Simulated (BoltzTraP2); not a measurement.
# AgI: the thermopower peaks and the band gap

AgI, cubic, space group F4̄3m (No. 216), a = 6.348 Å. Bands from the unnamed code with LDA, interpolated and summed by BoltzTraP2 with a constant relaxation time.

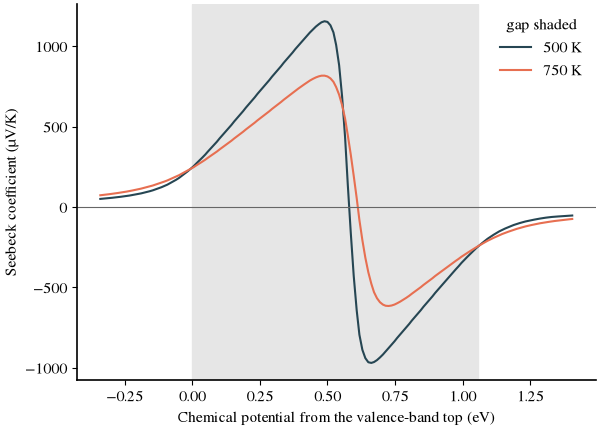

At 500 K S reaches 1155 µV/K on the hole side of the gap and −970 µV/K on the electron side. It passes through zero at 0.58 eV, where the parts of holes and electrons cancel, close to the middle of the gap. The rule of Goldsmid and Sharp, E_g ≈ 2e|S|T at the largest |S|, gives 1.16 eV; the gap of these bands is 1.06 eV. LDA tends to make gaps too small, and the peaks with them. Spin–orbit coupling is left out; it would split the bands at the edges, which can change the curves for holes most.

Unless a measurement is named, the values are calculated.

Measured cost of this study's runs, whether or not they are used above (LDA, AgI, 2 atoms), all on 2 threads of Arm Neoverse V2, shared host:

| program | run | k-mesh | cutoff | dense mesh | wall time |
| --- | --- | --- | --- | --- | --- |
| unnamed code | cell relaxation | 8×8×8 | 420 eV | – | 4.3 s |
| unnamed code | SCF, dense-mesh levels and bands, from a saved state | 8×8×8 | 420 eV | 18×18×18 | 14 s |
| BoltzTraP2 | BoltzTraP2 interpolation and integration | – | – | 18×18×18 | 4.5 s |
